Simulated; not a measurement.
**Ni2P2O7: paramagnetic NMR shifts**

Wanted: contact shifts and dipolar anisotropies of 31P and 17O in paramagnetic Ni2P2O7 at 320 K.

Main program and level: unnamed code; DFT, r2SCAN, plane-wave PAW, default files (PAW set soft_2), collinear spin, scalar-relativistic.

## Step 1: The starting structure

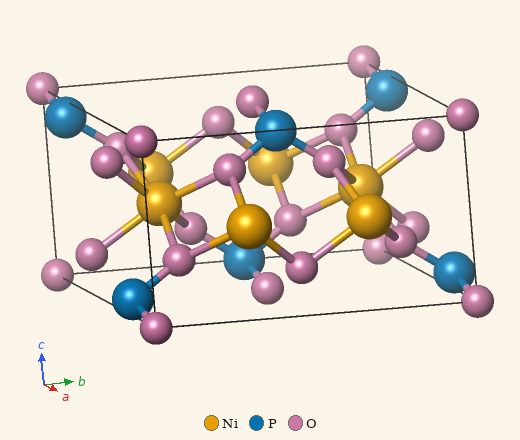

The starting structure, seen slightly off an axis (nickel orange, phosphorus blue, oxygen pink). This picture shows the conventional cell, with its axes. Bonds to atoms that aren't drawn are left out. Some periodic images of atoms are drawn too.

The cell is a computed entry of the Materials Project; it need not be the form that is stable at ambient conditions. The atoms were relaxed beforehand at this level of theory at fixed cell, with all moments parallel.

## Step 2: The ferromagnetic state

With all Ni moments parallel, the spin density at each nucleus is that of the fully magnetised paramagnet.

File input.yaml:

```yaml
crystal:
  lattice:
    - [3.2002953073, -4.1085750438, 0.0]
    - [3.2002953073, 4.1085750438, 0.0]
    - [-0.9767453867, 0.0, 4.3423615933]
  atoms:
    - { symbol: Ni, position: [0.686698902, 0.313301098, 0.5], spin: 2.0 }
    - { symbol: Ni, position: [0.313301098, 0.686698902, 0.5], spin: 2.0 }
    - { symbol: P, position: [0.2215943849, 0.2215943849, 0.9080225801] }
    - { symbol: P, position: [0.7784056151, 0.7784056151, 0.0919774199] }
    - { symbol: O, position: [0.075992257, 0.3857051255, 0.7230515344] }
    - { symbol: O, position: [0.6142948745, 0.924007743, 0.2769484656] }
    - { symbol: O, position: [0.924007743, 0.6142948745, 0.2769484656] }
    - { symbol: O, position: [0.3857051255, 0.075992257, 0.7230515344] }
    - { symbol: O, position: [0.380437051, 0.380437051, 0.2186251517] }
    - { symbol: O, position: [0.619562949, 0.619562949, 0.7813748483] }
    - { symbol: O, position: [0.0, 0.0, 0.0] }
magnetization:
  spin_polarized: true
kpoints:
  mp_grid: { grid: [5, 5, 5] }
scf:
  lower_state_search: "off"
  occupations: { method: fermi_dirac, width: 0.02 }
hamiltonian:
  xc: r2scan
output:
  efg:
    contact_densities: true
    quadrupole_moments_barn: { Ni: 0.162, O: -0.02558 }
  forces: false
  write_density: true
  write_potential: true
  elf: true
  volumetric_format: npy
```

Run with:

```
dft run input.yaml --threads 4 --pin off --max-ram 8192MiB --backend cpu --events-out ev --progress --plain --runs-dir out
```

Numbers of over 12 decimals in the logs are rounded to 6 here.

What it wrote:

```text
[a pick of lines, long numbers rounded; other set-up, energy and force rows are left out]
Functional definition: r2SCAN
Crystal: 11 atoms, lattice volume = 114.192 Å³
Basis set: ecut = 500 eV, 2915 PW (Γ), exchange–correlation on 160×160×144 points (64 copies of the dense FFT grid, shifted against one another)
Symmetry: 4 space group operations
Magnetic group: BNS 12.58 (UNI 65), of the structure as read, at distance tolerance 4.9e-5 Å
k-points: 39 of 125
Functional: x = r2scan, c = r2scan; τ floored in thin density (d = 2e-4 eV/Å³)
SCF iter   1: F=-17064.201834 eV  HF=-17211.543358 eV  |F-HF|=1.47e2  |Δ(HF+E_count)|=         —  Δρ=3.10e-1 (↑8.80e-2 ↓3.10e-1)  dr2=1.60e2  dr2_τ=2.98e-1  dr2_m=1.46e1  M=0.325 μB ∫|m|=0.441 μB  β_m=0.30  ethr=3.10e-3  ⟨swp⟩=7.1  Hψ=20129  notcnv=0  defer=18
preconditioner: auto → Kerker (q_TF=auto, 2.612 Å⁻¹)  [metal: Δε(μ)=0.011 eV  Ē_g=16.985 eV  σ=0.020 eV  W_gap=0.13  n_scr=32 (ndim 8)  ℏωp=29.5 eV  f_vac=0.008  D(μ)=7.05/eV (n_scr^D=72)]
SCF iter   2: F=-17186.680885 eV  HF=-17191.576160 eV  |F-HF|=4.90e0  |Δ(HF+E_count)|=    2.00e1  Δρ=7.03e-2 (↑5.80e-2 ↓7.03e-2)  dr2=1.02e1  dr2_τ=4.11e-1  dr2_m=8.80e-1  M=4.000 μB ∫|m|=4.021 μB  β_m=0.30  ethr=3.10e-3  ⟨swp⟩=4.0  Hψ=11903  notcnv=0  defer=286  κ⁻¹=1.0e0(r=1)
preconditioner: auto → Resta (q_TF=auto, 2.612 Å⁻¹)  ε∞=4.4  [insulator: Δε(μ)=0.304 eV  Ē_g=16.062 eV  σ=0.020 eV  W_gap=1.00  n_scr=32 (ndim 8)  ℏωp=29.5 eV  f_vac=0.006  D(μ)=0.00/eV (n_scr^D=0)  ε∞_Penn≈4.4]
SCF iter   3: F=-17190.392551 eV  HF=-17191.159433 eV  |F-HF|=7.67e-1  |Δ(HF+E_count)|=   4.17e-1  Δρ=4.81e-2 (↑3.29e-2 ↓4.81e-2)  dr2=4.35e0  dr2_τ=6.31e-2  dr2_m=5.10e-1  M=4.000 μB ∫|m|=4.043 μB  β_m=1.20  ethr=3.10e-3  ⟨swp⟩=2.9  Hψ=9526  notcnv=0  defer=439
SCF iter   4: F=-17191.624271 eV  HF=-17191.011552 eV  |F-HF|=6.13e-1  |Δ(HF+E_count)|=   1.48e-1  Δρ=2.60e-2 (↑2.60e-2 ↓2.56e-2)  dr2=1.95e0  dr2_τ=2.22e-2  dr2_m=4.13e-2  M=4.000 μB ∫|m|=4.164 μB  β_m=1.20  ethr=3.10e-3  ⟨swp⟩=2.6  Hψ=9451  notcnv=0  defer=522  κ⁻¹=1.0e0(r=1)
SCF iter   5: F=-17192.322674 eV  HF=-17191.956546 eV  |F-HF|=3.66e-1  |Δ(HF+E_count)|=   9.45e-1  Δρ=1.55e-2 (↑1.50e-2 ↓1.55e-2)  dr2=5.68e-1  dr2_τ=9.06e-3  dr2_m=1.33e-2  M=4.000 μB ∫|m|=4.152 μB  β_m=1.20  ethr=2.22e-3  ⟨swp⟩=2.8  Hψ=7879  notcnv=0  defer=522  κ⁻¹=3.4e-1(r=2)
SCF iter   6: F=-17192.536278 eV  HF=-17192.448918 eV  |F-HF|=8.74e-2  |Δ(HF+E_count)|=   4.92e-1  Δρ=7.54e-3 (↑7.51e-3 ↓7.54e-3)  dr2=1.18e-1  dr2_τ=2.33e-3  dr2_m=5.74e-4  M=4.000 μB ∫|m|=4.122 μB  β_m=1.20  ethr=6.46e-4  ⟨swp⟩=3.1  Hψ=7890  notcnv=0  defer=518  κ⁻¹=2.3e-2(r=3)
SCF iter   7: F=-17192.548181 eV  HF=-17192.543356 eV  |F-HF|=4.82e-3  |Δ(HF+E_count)|=   9.44e-2  Δρ=4.71e-3 (↑4.07e-3 ↓4.71e-3)  dr2=5.41e-2  dr2_τ=5.99e-4  dr2_m=2.50e-4  M=4.000 μB ∫|m|=4.104 μB  β_m=1.20  ethr=1.34e-4  ⟨swp⟩=3.3  Hψ=7861  notcnv=0  defer=556  κ⁻¹=5.3e-3(r=4)
SCF iter   8: F=-17192.554356 eV  HF=-17192.555522 eV  |F-HF|=1.17e-3  |Δ(HF+E_count)|=   1.22e-2  Δρ=1.40e-3 (↑1.40e-3 ↓1.30e-3)  dr2=8.17e-3  dr2_τ=1.11e-4  dr2_m=5.57e-5  M=4.000 μB ∫|m|=4.100 μB  β_m=1.20  ethr=6.15e-5  ⟨swp⟩=3.3  Hψ=7566  notcnv=0  defer=556  κ⁻¹=2.9e-3(r=5)
SCF iter   9: F=-17192.555869 eV  HF=-17192.553755 eV  |F-HF|=2.11e-3  |Δ(HF+E_count)|=   1.77e-3  Δρ=7.61e-4 (↑7.61e-4 ↓7.53e-4)  dr2=1.28e-3  dr2_τ=2.59e-5  dr2_m=1.20e-5  M=4.000 μB ∫|m|=4.101 μB  β_m=1.20  ethr=9.29e-6  ⟨swp⟩=2.9  Hψ=7488  notcnv=0  defer=556  κ⁻¹=2.5e-4(r=6)
SCF iter  10: F=-17192.556377 eV  HF=-17192.555387 eV  |F-HF|=9.90e-4  |Δ(HF+E_count)|=   1.63e-3  Δρ=4.90e-4 (↑4.56e-4 ↓4.90e-4)  dr2=4.68e-4  dr2_τ=1.10e-5  dr2_m=3.58e-6  M=4.000 μB ∫|m|=4.102 μB  β_m=1.20  ethr=1.45e-6  ⟨swp⟩=2.3  Hψ=7914  notcnv=0  defer=556  κ⁻¹=8.1e-5(r=7)
SCF iter  11: F=-17192.556456 eV  HF=-17192.556486 eV  |F-HF|=2.94e-5  |Δ(HF+E_count)|=   1.10e-3  Δρ=2.93e-4 (↑2.46e-4 ↓2.93e-4)  dr2=2.32e-4  dr2_τ=2.14e-6  dr2_m=1.91e-6  M=4.000 μB ∫|m|=4.102 μB  β_m=1.20  ethr=5.32e-7  ⟨swp⟩=2.0  Hψ=8008  notcnv=0  defer=556  κ⁻¹=1.4e-5(r=8)
SCF iter  12: F=-17192.556487 eV  HF=-17192.556497 eV  |F-HF|=1.06e-5  |Δ(HF+E_count)|=   1.14e-5  Δρ=8.63e-5 (↑8.63e-5 ↓8.53e-5)  dr2=3.00e-5  dr2_τ=3.31e-7  dr2_m=3.39e-7  M=4.000 μB ∫|m|=4.103 μB  β_m=1.20  ethr=2.63e-7  ⟨swp⟩=2.5  Hψ=7287  notcnv=0  defer=556  κ⁻¹=1.0e-5(r=8)
SCF iter  13: F=-17192.556494 eV  HF=-17192.556479 eV  |F-HF|=1.55e-5  |Δ(HF+E_count)|=   1.84e-5  Δρ=6.49e-5 (↑5.42e-5 ↓6.49e-5)  dr2=7.71e-6  dr2_τ=1.10e-7  dr2_m=1.11e-7  M=4.000 μB ∫|m|=4.103 μB  β_m=1.20  ethr=3.41e-8  ⟨swp⟩=2.6  Hψ=6692  notcnv=0  defer=556  κ⁻¹=5.0e-6(r=8)
SCF iter  14: F=-17192.556498 eV  HF=-17192.556496 eV  |F-HF|=2.45e-6  |Δ(HF+E_count)|=   1.72e-5  Δρ=2.74e-5 (↑2.53e-5 ↓2.74e-5)  dr2=1.29e-6  dr2_τ=2.60e-8  dr2_m=2.75e-8  M=4.000 μB ∫|m|=4.103 μB  β_m=1.20  ethr=8.77e-9  ⟨swp⟩=2.0  Hψ=7412  notcnv=0  defer=556  κ⁻¹=1.7e-5(r=8)
SCF iter  15: F=-17192.556499 eV  HF=-17192.556499 eV  |F-HF|=2.89e-7  |Δ(HF+E_count)|=   2.49e-6  Δρ=1.52e-5 (↑1.15e-5 ↓1.52e-5)  dr2=3.54e-7  dr2_τ=6.12e-9  dr2_m=9.60e-9  M=4.000 μB ∫|m|=4.103 μB  β_m=1.20  ethr=1.47e-9  ⟨swp⟩=2.0  Hψ=7309  notcnv=0  defer=556  κ⁻¹=3.7e-6(r=8)
SCF iter  16: F=-17192.556499 eV  HF=-17192.556499 eV  |F-HF|=6.65e-8  |Δ(HF+E_count)|=   2.47e-7  Δρ=6.47e-6 (↑6.36e-6 ↓6.47e-6)  dr2=8.72e-8  dr2_τ=1.38e-9  dr2_m=3.41e-10  M=4.000 μB ∫|m|=4.103 μB  β_m=1.20  ethr=1.14e-10  ⟨swp⟩=13.7  Hψ=22030  notcnv=0  κ⁻¹=4.3e-6(r=8)
SCF iter  17: F=-17192.556499 eV  HF=-17192.556499 eV  |F-HF|=9.18e-9  |Δ(HF+E_count)|=   6.73e-8  Δρ=2.00e-6 (↑1.81e-6 ↓2.00e-6)  dr2=7.44e-9  dr2_τ=1.39e-10  dr2_m=7.32e-11  M=4.000 μB ∫|m|=4.103 μB  ethr=9.91e-11  ⟨swp⟩=3.0  Hψ=9664  notcnv=0
SCF 1 converged in 17 iterations: F = -17192.556499 eV  dr2 = 7.44e-9
SCF converged after 17 iterations
Magnetization: 4.0000 μB (46.0000 up, 42.0000 down)
Absolute magnetization: 4.0984 μB (∫|ρ↑−ρ↓|, with the PAW one-centre terms)
Per-site moments (μB) at R_I (Å): [(1.697489, 0.833920), (1.697489, 0.833920), (0.00492071, 0.628559), (0.00492071, 0.628559), (0.061570, 0.628559), (0.061570, 0.628559), (0.061570, 0.628559), (0.061570, 0.628559), (0.070744, 0.629374), (0.070744, 0.629374), (0.00910844, 0.643567)]
Free energy (F): -17192.556499 eV
Fermi energy:    8.818772 eV
--- PAW observables at the nuclei: V_zz in 10²¹ V/m², potentials from the cell's mean, atoms counted from 1 ---
  atom   1  Ni V_zz =    +4.022016   η = 0.2070   by run symmetry: allowed   C_q = +15.7548 MHz
            electrostatic potential = -3566.366073 V   contact ρ = 130258.119992 e/Å³   contact ρ_s (e/Å³): all electrons -1.750619, valence +3.955522
  atom   2  Ni V_zz =    +4.022016   η = 0.2070   by run symmetry: allowed   C_q = +15.7548 MHz
            electrostatic potential = -3566.366073 V   contact ρ = 130258.119992 e/Å³   contact ρ_s (e/Å³): all electrons -1.750619, valence +3.955522
  atom   3  P  V_zz =    +6.503997   η = 0.0115   by run symmetry: allowed
            electrostatic potential = -1490.341831 V   contact ρ = 15981.833464 e/Å³   contact ρ_s (e/Å³): all electrons +0.211455, valence +0.198971
  atom   4  P  V_zz =    +6.503997   η = 0.0115   by run symmetry: allowed
            electrostatic potential = -1490.341831 V   contact ρ = 15981.833464 e/Å³   contact ρ_s (e/Å³): all electrons +0.211455, valence +0.198971
  atom   5  O  V_zz =    +9.188484   η = 0.8338   by run symmetry: allowed   C_q = -5.6833 MHz
            electrostatic potential = -622.990468 V   contact ρ = 2151.000722 e/Å³   contact ρ_s (e/Å³): all electrons +0.954233, valence +1.053129
  atom   6  O  V_zz =    +9.188484   η = 0.8338   by run symmetry: allowed   C_q = -5.6833 MHz
            electrostatic potential = -622.990468 V   contact ρ = 2151.000722 e/Å³   contact ρ_s (e/Å³): all electrons +0.954233, valence +1.053129
  atom   7  O  V_zz =    +9.188484   η = 0.8338   by run symmetry: allowed   C_q = -5.6833 MHz
            electrostatic potential = -622.990468 V   contact ρ = 2151.000722 e/Å³   contact ρ_s (e/Å³): all electrons +0.954233, valence +1.053129
  atom   8  O  V_zz =    +9.188484   η = 0.8338   by run symmetry: allowed   C_q = -5.6833 MHz
            electrostatic potential = -622.990468 V   contact ρ = 2151.000722 e/Å³   contact ρ_s (e/Å³): all electrons +0.954233, valence +1.053129
  atom   9  O  V_zz =    +9.753861   η = 0.7577   by run symmetry: allowed   C_q = -6.0330 MHz
            electrostatic potential = -622.921633 V   contact ρ = 2150.392291 e/Å³   contact ρ_s (e/Å³): all electrons +1.200802, valence +1.308077
  atom  10  O  V_zz =    +9.753861   η = 0.7577   by run symmetry: allowed   C_q = -6.0330 MHz
            electrostatic potential = -622.921633 V   contact ρ = 2150.392291 e/Å³   contact ρ_s (e/Å³): all electrons +1.200802, valence +1.308077
  atom  11  O  V_zz =   +15.390568   η = 0.0762   by run symmetry: allowed   C_q = -9.5194 MHz
            electrostatic potential = -621.818613 V   contact ρ = 2147.358702 e/Å³   contact ρ_s (e/Å³): all electrons +0.116725, valence +0.132489
--- Band table (eV; the first three rows and the last of 78) ---
  k-point 0 ↑: bands = ["-100.4694", "-100.4691", "-59.4383", "-59.4362", "-59.3317", "-59.3269", "-59.3087", "-59.3080", "-16.1400", "-14.2425", "-13.5633", "-12.5366", "-12.5041", "-12.4891", "-12.2588", "-4.3266", "-1.8547", "-0.2503", "0.2408", "0.6963", "0.7756", "1.3315", "1.5260", "1.8933", "2.5861", "2.6168", "2.9941", "3.6164", "3.9026", "4.1303", "4.4336", "4.4342", "4.5715", "4.9185", "5.3173", "5.6464", "5.7663", "5.8454", "5.9662", "6.0252", "6.0829", "6.3177", "6.4630", "6.5367", "6.6491", "6.9297", "12.3251", "16.1379", "16.1890", "16.2597", "16.4734", "16.9556", "17.9061", "18.2603", "19.4158", "19.8092", "20.4180"]
  k-point 1 ↑: bands = ["-100.4694", "-100.4691", "-59.4383", "-59.4362", "-59.3317", "-59.3269", "-59.3088", "-59.3080", "-16.0932", "-14.2487", "-13.5198", "-12.6519", "-12.5086", "-12.4781", "-12.2833", "-4.3976", "-1.4679", "-0.5609", "0.2545", "0.5778", "1.1128", "1.2985", "1.6694", "1.9417", "2.5428", "2.5841", "3.0330", "3.1661", "3.8849", "4.0462", "4.1793", "4.3935", "4.4549", "4.8149", "5.5281", "5.6846", "5.7939", "5.8623", "5.9282", "6.1113", "6.2515", "6.4242", "6.4608", "6.5792", "6.6139", "7.1514", "12.9467", "15.9805", "16.0444", "16.3189", "17.0274", "17.0397", "17.6295", "18.1067", "19.1626", "19.6223", "19.7375"]
  k-point 2 ↑: bands = ["-100.4694", "-100.4691", "-59.4383", "-59.4362", "-59.3317", "-59.3269", "-59.3088", "-59.3080", "-16.0123", "-14.2641", "-13.3949", "-12.9354", "-12.4663", "-12.4370", "-12.3492", "-4.5058", "-0.8537", "-0.5197", "-0.0225", "0.4818", "0.9198", "1.7651", "2.1132", "2.1259", "2.3043", "2.4429", "2.6679", "2.9582", "3.4337", "3.4338", "4.2921", "4.4552", "4.6037", "4.7021", "5.2159", "5.7232", "5.8294", "5.9577", "6.1372", "6.1979", "6.3761", "6.5400", "6.5588", "6.6694", "6.7456", "7.4713", "14.2421", "15.4160", "16.1823", "16.5590", "17.1923", "17.4940", "17.6146", "17.9116", "18.3533", "18.5943", "19.1192"]
  k-point 38 ↓: bands = ["-97.2263", "-97.2261", "-56.3071", "-56.3055", "-56.2599", "-56.2541", "-56.2459", "-56.2439", "-15.8884", "-14.2419", "-13.2566", "-12.6303", "-12.4283", "-12.3635", "-12.2108", "-4.3084", "-1.0218", "-0.6252", "0.0751", "0.9476", "1.1557", "1.6521", "1.9368", "2.8480", "3.0170", "3.1957", "3.5567", "3.9598", "4.2165", "4.3646", "4.6981", "4.9917", "5.2887", "5.5427", "5.6595", "5.6882", "6.7873", "6.8364", "6.9030", "7.2148", "7.2829", "7.4907", "10.1917", "10.5019", "10.5577", "10.6455", "14.9763", "15.2725", "16.0708", "16.7651", "17.0041", "17.4252", "17.7293", "17.8807", "18.1541", "19.0885", "19.2260"]
```

Elapsed: 38 s, on 4 threads of Arm Neoverse V1, shared host; peak memory 1 GiB.

The cell holds 4.00 μB on 2 Ni, so S = 1.00. The contact field is B = (2μ₀/3) μB ρ_s, 7.769 T for 1 e/Å³, and A_iso = γB/(2πS) sums over all ions. The valence part leaves out the polarisation of the shells that the files keep in the core (H has none; for Li and Na most or all inner electrons count as valence):

| site | atom | atoms in cell | links to Ni | field (T) | valence part (T) | A_iso (MHz) |
| --- | --- | --- | --- | --- | --- | --- |
| P | 3 | 2 | 6 Ni through links of 118° (2) and 130 to 133° (4) | 1.64 | 1.55 | 28.3 |
| O(1) | 5 | 4 | bonded to 2 Ni at 2.05 to 2.18 Å | 7.41 | 8.18 | -42.8 |
| O(2) | 9 | 2 | bonded to 2 Ni at 2.02 Å | 9.33 | 10.2 | -53.9 |
| O(3) | 11 | 1 | no Ni within 3.2 Å | 0.907 | 1.03 | -5.24 |

(Continued in part 2 of 2.)

[Logs are printed without paths, hosts, clocks, repeated set-up lines and the standing remarks that a program may print on its own settings, such as how far it seeks lower states.]

[Hosts, paths, dates, database ids (printed as entryN), source tags and the programs' standing remarks are cut or masked in the printed files.]
